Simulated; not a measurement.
**Si3N4 (P6_3/m): N_i (4-fold void), q = +1**

Aim: the structure, spin and electronic states of N_i (4-fold void) in Si3N4 (P6_3/m) with charge +1. The model is a cell of 126 host atoms with 1 N put in.

Main program and level: unnamed code; plane-wave PAW DFT, PBEsol; relaxation and single points of a defect supercell at fixed charge in a uniform background.

### 1. Starting point

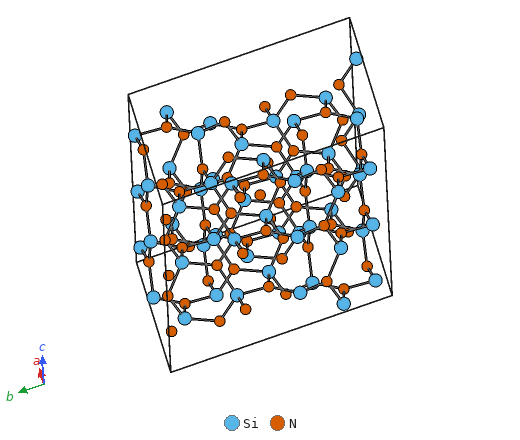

Start, viewed from a free direction; silicon blue, nitrogen orange. Bonds to atoms that aren't drawn are left out. Some periodic images of atoms are drawn too.

The cell holds 127 atoms: 54 Si and 73 N. Its edges and angles: a = 13.206 Å, b = 13.206 Å, c = 8.731 Å, α = 90.0°, β = 90.0°, γ = 120.0°. It derives from Si3N4 (space group P6_3/m). Nearest the centre at fractional (0.354, 0.639, 0.218): N127 at 0.00 Å, N25 at 2.21 Å, Si2 at 2.21 Å, N29 at 2.21 Å, N35 at 2.21 Å, N71 at 2.54 Å, Si5 at 2.58 Å, Si11 at 2.85 Å. The cell carries charge +1.

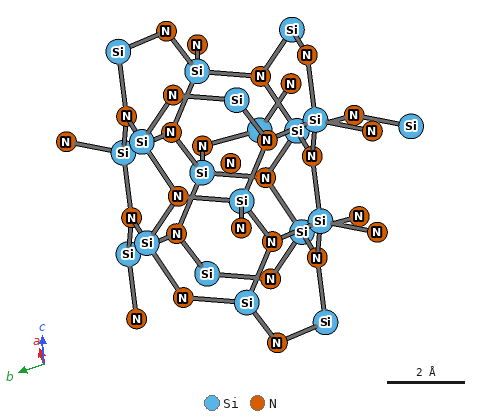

The atoms within 5 Å of the centre.

Known beforehand: the electronic dielectric constant, (4.29, 4.29, 4.37), and the static one, (8.29, 8.29, 8.25), from a response run on this crystal (DFPT, PBEsol) at that run's own cell.

The cell's shortest repeat is 8.7 Å.

### 2. Relaxation, PBEsol

Each atom starts 0.05 Å or so off its site in a random direction. Forces are taken at one point at (¼, ¼, ¼). The cell holds 1 electron fewer than the neutral one, with a uniform background that keeps it neutral on the whole.

The input, qp1.relax/input.yaml:

```yaml
crystal:
  lattice:
    - [11.43668588, 6.60297367, 0.0]
    - [-11.43668588, 6.60297367, 0.0]
    - [0.0, 0.0, 8.73076733]
  atoms:
    - { symbol: Si, position: [0.01950046, 0.80655545, 0.25] }
    - { symbol: Si, position: [0.3528338, 0.47322211, 0.25] }
    - { symbol: Si, position: [0.68616713, 0.13988878, 0.25] }
    - { symbol: Si, position: [0.21294502, 0.01950046, 0.08333333] }
    - { symbol: Si, position: [0.54627835, 0.68616713, 0.08333333] }
    - { symbol: Si, position: [0.87961168, 0.3528338, 0.08333333] }
    - { symbol: Si, position: [0.13988878, 0.45372165, 0.08333333] }
    - { symbol: Si, position: [0.47322211, 0.12038832, 0.08333333] }
    - { symbol: Si, position: [0.80655545, 0.78705498, 0.08333333] }
    - { symbol: Si, position: [0.19344455, 0.21294502, 0.25] }
    - { symbol: Si, position: [0.52677789, 0.87961168, 0.25] }
    - { symbol: Si, position: [0.86011122, 0.54627835, 0.25] }
    - { symbol: Si, position: [0.12038832, 0.6471662, 0.25] }
    - { symbol: Si, position: [0.45372165, 0.31383287, 0.25] }
    - { symbol: Si, position: [0.78705498, 0.98049954, 0.25] }
    - { symbol: Si, position: [0.31383287, 0.86011122, 0.08333333] }
    - { symbol: Si, position: [0.6471662, 0.52677789, 0.08333333] }
    - { symbol: Si, position: [0.98049954, 0.19344455, 0.08333333] }
    - { symbol: "N", position: [0.0, 0.66666667, 0.25] }
    - { symbol: "N", position: [0.33333333, 0.33333333, 0.25] }
    - { symbol: "N", position: [0.66666667, 0.0, 0.25] }
    - { symbol: "N", position: [0.0, 0.33333333, 0.08333333] }
    - { symbol: "N", position: [0.33333333, 0.0, 0.08333333] }
    - { symbol: "N", position: [0.66666667, 0.66666667, 0.08333333] }
    - { symbol: "N", position: [0.21345843, 0.45653274, 0.25] }
    - { symbol: "N", position: [0.54679176, 0.12319941, 0.25] }
    - { symbol: "N", position: [0.8801251, 0.78986608, 0.25] }
    - { symbol: "N", position: [0.09025902, 0.8801251, 0.08333333] }
    - { symbol: "N", position: [0.42359235, 0.54679176, 0.08333333] }
    - { symbol: "N", position: [0.75692569, 0.21345843, 0.08333333] }
    - { symbol: "N", position: [0.12319941, 0.57640765, 0.08333333] }
    - { symbol: "N", position: [0.45653274, 0.24307431, 0.08333333] }
    - { symbol: "N", position: [0.78986608, 0.90974098, 0.08333333] }
    - { symbol: "N", position: [0.21013392, 0.09025902, 0.25] }
    - { symbol: "N", position: [0.54346726, 0.75692569, 0.25] }
    - { symbol: "N", position: [0.87680059, 0.42359235, 0.25] }
    - { symbol: "N", position: [0.1198749, 0.21013392, 0.08333333] }
    - { symbol: "N", position: [0.45320824, 0.87680059, 0.08333333] }
    - { symbol: "N", position: [0.78654157, 0.54346726, 0.08333333] }
    - { symbol: "N", position: [0.24307431, 0.78654157, 0.25] }
    - { symbol: "N", position: [0.57640765, 0.45320824, 0.25] }
    - { symbol: "N", position: [0.90974098, 0.1198749, 0.25] }
    - { symbol: Si, position: [0.01950046, 0.80655545, 0.58333333] }
    - { symbol: Si, position: [0.3528338, 0.47322211, 0.58333333] }
    - { symbol: Si, position: [0.68616713, 0.13988878, 0.58333333] }
    - { symbol: Si, position: [0.21294502, 0.01950046, 0.41666667] }
    - { symbol: Si, position: [0.54627835, 0.68616713, 0.41666667] }
    - { symbol: Si, position: [0.87961168, 0.3528338, 0.41666667] }
    - { symbol: Si, position: [0.13988878, 0.45372165, 0.41666667] }
    - { symbol: Si, position: [0.47322211, 0.12038832, 0.41666667] }
    - { symbol: Si, position: [0.80655545, 0.78705498, 0.41666667] }
    - { symbol: Si, position: [0.19344455, 0.21294502, 0.58333333] }
    - { symbol: Si, position: [0.52677789, 0.87961168, 0.58333333] }
    - { symbol: Si, position: [0.86011122, 0.54627835, 0.58333333] }
    - { symbol: Si, position: [0.12038832, 0.6471662, 0.58333333] }
    - { symbol: Si, position: [0.45372165, 0.31383287, 0.58333333] }
    - { symbol: Si, position: [0.78705498, 0.98049954, 0.58333333] }
    - { symbol: Si, position: [0.31383287, 0.86011122, 0.41666667] }
    - { symbol: Si, position: [0.6471662, 0.52677789, 0.41666667] }
    - { symbol: Si, position: [0.98049954, 0.19344455, 0.41666667] }
    - { symbol: "N", position: [0.0, 0.66666667, 0.58333333] }
    - { symbol: "N", position: [0.33333333, 0.33333333, 0.58333333] }
    - { symbol: "N", position: [0.66666667, 0.0, 0.58333333] }
    - { symbol: "N", position: [0.0, 0.33333333, 0.41666667] }
    - { symbol: "N", position: [0.33333333, 0.0, 0.41666667] }
    - { symbol: "N", position: [0.66666667, 0.66666667, 0.41666667] }
    - { symbol: "N", position: [0.21345843, 0.45653274, 0.58333333] }
    - { symbol: "N", position: [0.54679176, 0.12319941, 0.58333333] }
    - { symbol: "N", position: [0.8801251, 0.78986608, 0.58333333] }
    - { symbol: "N", position: [0.09025902, 0.8801251, 0.41666667] }
    - { symbol: "N", position: [0.42359235, 0.54679176, 0.41666667] }
    - { symbol: "N", position: [0.75692569, 0.21345843, 0.41666667] }
    - { symbol: "N", position: [0.12319941, 0.57640765, 0.41666667] }
    - { symbol: "N", position: [0.45653274, 0.24307431, 0.41666667] }
    - { symbol: "N", position: [0.78986608, 0.90974098, 0.41666667] }
    - { symbol: "N", position: [0.21013392, 0.09025902, 0.58333333] }
    - { symbol: "N", position: [0.54346726, 0.75692569, 0.58333333] }
    - { symbol: "N", position: [0.87680059, 0.42359235, 0.58333333] }
    - { symbol: "N", position: [0.1198749, 0.21013392, 0.41666667] }
    - { symbol: "N", position: [0.45320824, 0.87680059, 0.41666667] }
    - { symbol: "N", position: [0.78654157, 0.54346726, 0.41666667] }
    - { symbol: "N", position: [0.24307431, 0.78654157, 0.58333333] }
    - { symbol: "N", position: [0.57640765, 0.45320824, 0.58333333] }
    - { symbol: "N", position: [0.90974098, 0.1198749, 0.58333333] }
    - { symbol: Si, position: [0.01950046, 0.80655545, 0.91666667] }
    - { symbol: Si, position: [0.3528338, 0.47322211, 0.91666667] }
    - { symbol: Si, position: [0.68616713, 0.13988878, 0.91666667] }
    - { symbol: Si, position: [0.21294502, 0.01950046, 0.75] }
    - { symbol: Si, position: [0.54627835, 0.68616713, 0.75] }
    - { symbol: Si, position: [0.87961168, 0.3528338, 0.75] }
    - { symbol: Si, position: [0.13988878, 0.45372165, 0.75] }
    - { symbol: Si, position: [0.47322211, 0.12038832, 0.75] }
    - { symbol: Si, position: [0.80655545, 0.78705498, 0.75] }
    - { symbol: Si, position: [0.19344455, 0.21294502, 0.91666667] }
    - { symbol: Si, position: [0.52677789, 0.87961168, 0.91666667] }
    - { symbol: Si, position: [0.86011122, 0.54627835, 0.91666667] }
    - { symbol: Si, position: [0.12038832, 0.6471662, 0.91666667] }
    - { symbol: Si, position: [0.45372165, 0.31383287, 0.91666667] }
    - { symbol: Si, position: [0.78705498, 0.98049954, 0.91666667] }
    - { symbol: Si, position: [0.31383287, 0.86011122, 0.75] }
    - { symbol: Si, position: [0.6471662, 0.52677789, 0.75] }
    - { symbol: Si, position: [0.98049954, 0.19344455, 0.75] }
    - { symbol: "N", position: [0.0, 0.66666667, 0.91666667] }
    - { symbol: "N", position: [0.33333333, 0.33333333, 0.91666667] }
    - { symbol: "N", position: [0.66666667, 0.0, 0.91666667] }
    - { symbol: "N", position: [0.0, 0.33333333, 0.75] }
    - { symbol: "N", position: [0.33333333, 0.0, 0.75] }
    - { symbol: "N", position: [0.66666667, 0.66666667, 0.75] }
    - { symbol: "N", position: [0.21345843, 0.45653274, 0.91666667] }
    - { symbol: "N", position: [0.54679176, 0.12319941, 0.91666667] }
    - { symbol: "N", position: [0.8801251, 0.78986608, 0.91666667] }
    - { symbol: "N", position: [0.09025902, 0.8801251, 0.75] }
    - { symbol: "N", position: [0.42359235, 0.54679176, 0.75] }
    - { symbol: "N", position: [0.75692569, 0.21345843, 0.75] }
    - { symbol: "N", position: [0.12319941, 0.57640765, 0.75] }
    - { symbol: "N", position: [0.45653274, 0.24307431, 0.75] }
    - { symbol: "N", position: [0.78986608, 0.90974098, 0.75] }
    - { symbol: "N", position: [0.21013392, 0.09025902, 0.91666667] }
    - { symbol: "N", position: [0.54346726, 0.75692569, 0.91666667] }
    - { symbol: "N", position: [0.87680059, 0.42359235, 0.91666667] }
    - { symbol: "N", position: [0.1198749, 0.21013392, 0.75] }
    - { symbol: "N", position: [0.45320824, 0.87680059, 0.75] }
    - { symbol: "N", position: [0.78654157, 0.54346726, 0.75] }
    - { symbol: "N", position: [0.24307431, 0.78654157, 0.91666667] }
    - { symbol: "N", position: [0.57640765, 0.45320824, 0.91666667] }
    - { symbol: "N", position: [0.90974098, 0.1198749, 0.91666667] }
    - { symbol: "N", position: [0.353657, 0.639349, 0.218405] }
  host:
    repeats: [1, 1, 3]
    atoms:
      - { symbol: Si, position: [0.01950046, 0.80655545, 0.75] }
      - { symbol: Si, position: [0.3528338, 0.47322211, 0.75] }
      # ... 40 more atoms of the perfect host
total_charge: 1
basis:
  ecutwfc: 420
  xc_grid: 2
hamiltonian:
  xc: pbesol
  pseudopotentials: { kind: paw, paw: { folder: soft_1 }, xc_functional: pbe }
kpoints:
  mp_grid: { grid: [1, 1, 1], shift: [0.25, 0.25, 0.25] }
scf:
  occupations: { method: fixed }
  max_iter: 100
output:
  forces: true
  charged_corrections:
    epsilon: [4.29, 4.29, 4.37]
    static_epsilon: [8.29, 8.29, 8.25]
    defect_position: [0.353657, 0.639349, 0.218405]
relax:
  f_tol: 0.02
  max_steps: 80
  random_displacement: { amplitude: 0.05, seed: 7368 }
checkpoint:
  write: "../qp1.relax.run"
  compress: false
  write_wavefunctions: true
  write_every: 100000
```

On the command line:

```sh
$ dft run input.yaml --threads 4 --pin off --max-ram 15073MiB --backend cpu --events-out ev --progress --plain --runs-dir out
```

Numbers of over 12 decimals in the logs are rounded to 6 here.

The log of the run:

```text
[... repeated set-up lines and file paths are left out, and long positions are rounded to six places ...]
Engine: dft, aarch64-unknown-linux-gnu
Pseudopotentials: kind: paw
Pseudopotential: Si, paw, valence charge 4, recommended cutoff 420 eV (normal), soft_1/Si.paw
Pseudopotential: N, paw, valence charge 5, recommended cutoff 420 eV (normal), soft_1/N.paw
Functional definition: PBEsol
  exchange = pbesol_x
  correlation = pbesol_c
Crystal: 127 atoms, lattice volume = 1318.628 Å³
Basis set: ecut = 420 eV, 25805 PW (Γ), exchange–correlation on 180×180×120 points (8 copies of the dense FFT grid, shifted against one another)
Bands: 417, of which v1, the nominal top of the filled ones, is band 290 counted from 1 (289 counted from 0)
Symmetry: 1 space group operations
k-points: 1
Non-local potential: Si, projectors of the file, l = 0: 2, l = 1: 2, l = 2: 1
Non-local potential: N, projectors of the file, l = 0: 2, l = 1: 2, l = 2: 1
PAW form: soft (Blöchl's): semilocal exchange-correlation on the pseudo side does not see the compensation charge
PAW frozen core: Si, regenerated for the run's functional, and the local potential with it (the file was generated under x = pbe(κ = 0.804, μ = 0.219515), c = pbe(β = 0.066725))
PAW frozen core: N, regenerated for the run's functional, and the local potential with it (the file was generated under x = pbe(κ = 0.804, μ = 0.219515), c = pbe(β = 0.066725))
PAW one-centre angular grid: Si, 110 points (default); XC on 64 Gauss nodes
PAW one-centre angular grid: N, 110 points (default); XC on 64 Gauss nodes
Initial density: superposition of atomic densities (chi_scale 0.1, normalization cell, long waves kept (reshape's long-wave potential 0.13 eV rms))
Initial wavefunctions: pseudopotential atomic-orbital guess
Functional: x = pbesol(κ = 0.804, μ = 0.123457), c = pbesol(β = 0.046)
SCF iter   1: F=—  HF=-61441.594558 eV  |F-HF|=—  |Δ(HF+E_count)|=         —  Δρ=1.53e-1  dr2=3.31e2  ethr=3.10e-3  ⟨swp⟩=6.0  Hψ=1653  notcnv=0  defer=125
preconditioner: auto → Resta (q_TF=auto, 2.379 Å⁻¹)  ε∞=3.6  [insulator: Δε(μ)=0.636 eV  Ē_g=15.327 eV  n_scr=282 (ndim 8)  ℏωp=24.6 eV  f_vac=0.009  ε∞_Penn≈3.6]
SCF iter   2: F=—  HF=-61346.768864 eV  |F-HF|=—  |Δ(HF+E_count)|=    9.48e1  Δρ=6.47e-2  dr2=6.12e1  ethr=3.10e-3  ⟨swp⟩=4.0  Hψ=939  notcnv=0  defer=125
SCF iter   3: F=—  HF=-61349.098556 eV  |F-HF|=—  |Δ(HF+E_count)|=    2.33e0  Δρ=4.81e-2  dr2=4.74e1  ethr=3.10e-3  ⟨swp⟩=6.0  Hψ=1069  notcnv=0  defer=123
SCF iter   4: F=—  HF=-61340.935833 eV  |F-HF|=—  |Δ(HF+E_count)|=    8.16e0  Δρ=2.62e-2  dr2=9.59e0  ethr=3.10e-3  ⟨swp⟩=4.0  Hψ=650  notcnv=0  defer=125
SCF iter   5: F=—  HF=-61344.645829 eV  |F-HF|=—  |Δ(HF+E_count)|=    3.71e0  Δρ=5.32e-2  dr2=8.79e1  ethr=1.65e-3  ⟨swp⟩=2.0  Hψ=719  notcnv=0  defer=125  recentre
SCF iter   6: F=—  HF=-61340.168774 eV  |F-HF|=—  |Δ(HF+E_count)|=    4.48e0  Δρ=2.75e-2  dr2=6.32e0  ethr=1.65e-3  ⟨swp⟩=3.0  Hψ=647  notcnv=0  defer=125
SCF iter   7: F=—  HF=-61339.647370 eV  |F-HF|=—  |Δ(HF+E_count)|=   5.21e-1  Δρ=1.93e-2  dr2=5.78e0  ethr=1.09e-3  ⟨swp⟩=2.0  Hψ=299  notcnv=0  defer=125
SCF iter   8: F=—  HF=-61339.608360 eV  |F-HF|=—  |Δ(HF+E_count)|=   3.90e-2  Δρ=1.22e-2  dr2=2.29e0  ethr=9.96e-4  ⟨swp⟩=3.0  Hψ=647  notcnv=0  defer=125
SCF iter   9: F=—  HF=-61339.507455 eV  |F-HF|=—  |Δ(HF+E_count)|=   1.01e-1  Δρ=1.55e-2  dr2=1.68e0  ethr=3.95e-4  ⟨swp⟩=2.0  Hψ=299  notcnv=0  defer=125
SCF iter  10: F=—  HF=-61339.486831 eV  |F-HF|=—  |Δ(HF+E_count)|=   2.06e-2  Δρ=7.98e-3  dr2=1.28e0  ethr=2.89e-4  ⟨swp⟩=2.0  Hψ=298  notcnv=0  defer=125
SCF iter  11: F=—  HF=-61339.412401 eV  |F-HF|=—  |Δ(HF+E_count)|=   7.44e-2  Δρ=7.77e-3  dr2=4.21e-1  ethr=2.20e-4  ⟨swp⟩=2.0  Hψ=299  notcnv=0  defer=125
SCF iter  12: F=—  HF=-61339.443625 eV  |F-HF|=—  |Δ(HF+E_count)|=   3.12e-2  Δρ=8.46e-3  dr2=6.10e-1  ethr=7.26e-5  ⟨swp⟩=2.0  Hψ=645  notcnv=0  defer=125
[...]
relax step  16: F+E_penalty+E_count = -61346.54689909 eV  Δ(F+E_penalty+E_count) = +9.906e-4 eV  max|allowed force component| = 1.645e-1 eV/Å  Δτ_max = 0.0138 Å  (5 SCF iters, dr2 threshold 2.16e-6 eV, rejected (line search))
relax step  18: F+E_penalty+E_count = -61346.54921885 eV  Δ(F+E_penalty+E_count) = -4.912e-4 eV  max|allowed force component| = 8.953e-3 eV/Å  Δτ_max = 0.0058 Å  (5 SCF iters, dr2 threshold 1.04e-6 eV, accepted)
relax step  19: F+E_penalty+E_count = -61346.54921902 eV  Δ(F+E_penalty+E_count) = -1.717e-7 eV  max|allowed force component| = 8.906e-3 eV/Å  Δτ_max = 0.0000 Å  (3 SCF iters, accepted)
NSCF: frozen V_eff on 1 k-points
[...]
SCF converged after 3 iterations
Free energy (F): -61346.549219 eV
Harris-Foulkes:  -61346.549219 eV  (|F-HF|=7.81e-9)
Internal energy: -61346.549219 eV  (E = F + TS)
E sigma→0 (E₀):  -61346.549219 eV
Fermi energy:    8.073440 eV
--- Per-component energies (eV) ---
  E_band       = 504.983189
  E_kinetic    = 12059.193586
  E_local      = -18301.622790  (includes V_loc(G=0)·N_el)
  E_nonlocal   = 3705.277613
  E_hartree    = 6425.073273
  E_xc         = -7422.171807
  E_vxc        = -8192.779101  (∫ρ·V_xc dr)
  E_paw        = -35915.380555  (= ΣΔE_a)
  E_vpaw       = -1615.297802  (= ΣTr[D̂ρ^β])
  E_aug_tail   = 0.065245  (compensation charges beyond the density's cutoff)
  E_ewald      = -21900.739276
  E_core_change = 3.755491  (= ΣΔE_core)
  E_smearing   = -0.000000  (= −TS)
  E_closure    = -0.000000  (closes the sum)
  E_deformation_potential = 16.361172  (in the stress; not in F)
  Σ components = -61346.549219   (vs F -61346.549219, Δ=0.00e0)
--- Forces (eV/Å), atoms counted from 1 ---
  atom   1  Si     0.00271523     0.00277319    -0.00166522
  atom   2  Si     0.00022482    -0.00178336     0.00192454
  [... 2 atoms left out ...]
  atom   5  Si    -0.00008884    -0.00221273     0.00104263
  [... 1 atom left out ...]
  atom   7  Si     0.00755833    -0.00060077     0.00464648
  [... 3 atoms left out ...]
  atom  11  Si    -0.00216686    -0.00018634     0.00072658
  [... 13 atoms left out ...]
  atom  25  N     -0.00807164     0.00836576     0.00013130
  [... 3 atoms left out ...]
  atom  29  N     -0.00333126    -0.00221521    -0.00529576
  [... 5 atoms left out ...]
  atom  35  N      0.00084266     0.00020912    -0.00475787
  [... 11 atoms left out ...]
  atom  47  Si    -0.00149251     0.00167240     0.00138260
  [... 23 atoms left out ...]
  atom  71  N     -0.00025308    -0.00105314    -0.00189244
  [... 55 atoms left out ...]
  atom 127  N      0.00622659    -0.00261890     0.00233051
  max |Σ_I F_I| component: 3.17e-5 eV/Å
--- Charged-cell corrections in eV (Makov–Payne, q = +1.000 e, ε = [8.290, 8.290, 8.250]) ---
  F (periodic)     = -61346.549219  (uncorrected; the corrections below are reported, never added to it)
  E_corr1          = +0.218289  (monopole, q²α_M/2ε̄L, of the cell on which ε is isotropic)
  F Makov-Payne    = -61346.330930  (F + E_corr1; no measured alignment; for a localised charge, not one spread in a band: unchecked)
  no potential alignment in this run, which stands beside a crystal: run the host's input off dft write-host-input, and read the two finished runs by dft place-levels (neither reads a slab, a wire or a sheet, whose cell leaves a vacuum)
--- Band table (eV) ---
  k-point 0: bands = ["-11.8748", "-9.7056", "-9.5951", "-9.5245", [... 409 left out ...] "17.2246", "17.2413", "17.2710", "17.2798"]
--- Relaxed structure (19 steps of the walk, 17 accepted, 0 SCFs on fresh bases) ---
  F+E_penalty+E_count = -61346.54921902 eV   max|allowed force component| = 8.906e-3 eV/Å
  atoms:
    - { symbol: Si, position: [0.018479, 0.807069, 0.249594] }
    - { symbol: Si, position: [0.360197, 0.464850, 0.265095] }
    [... 2 atoms left out ...]
    - { symbol: Si, position: [0.549160, 0.693580, 0.087824] }
    [... 1 atom left out ...]
    - { symbol: Si, position: [0.146867, 0.461921, 0.075302] }
    [... 3 atoms left out ...]
    - { symbol: Si, position: [0.527568, 0.882596, 0.251905] }
    [... 13 atoms left out ...]
    - { symbol: N, position: [0.223314, 0.462539, 0.246953] }
    [... 3 atoms left out ...]
    - { symbol: N, position: [0.403670, 0.551607, 0.094275] }
    [... 5 atoms left out ...]
    - { symbol: N, position: [0.546603, 0.760695, 0.254381] }
    [... 11 atoms left out ...]
    - { symbol: Si, position: [0.548531, 0.688837, 0.420097] }
    [... 23 atoms left out ...]
    - { symbol: N, position: [0.427424, 0.546585, 0.422697] }
    [... 55 atoms left out ...]
    - { symbol: N, position: [0.312171, 0.584211, 0.155520] }
```

It took 10 min on 4 threads of Arm Neoverse V2, shared host; peak memory 3.1 GiB; 37 min of CPU time.

(Part 1 of 2 ends here.)

[Logs are printed without paths, hosts, clocks, repeated set-up lines and the standing remarks that a program may print on its own settings, such as how far it seeks lower states.]

[Hosts, paths, dates, database ids (printed as entryN), source tags and the programs' standing remarks are cut or masked in the printed files.]

[A defect's name tells the site on which it was built; relaxed atoms can leave that site.]

[For some hosts the program warned that the k-mesh of the response run may be too coarse for force constants and the static dielectric constant; such warnings are not shown here.]
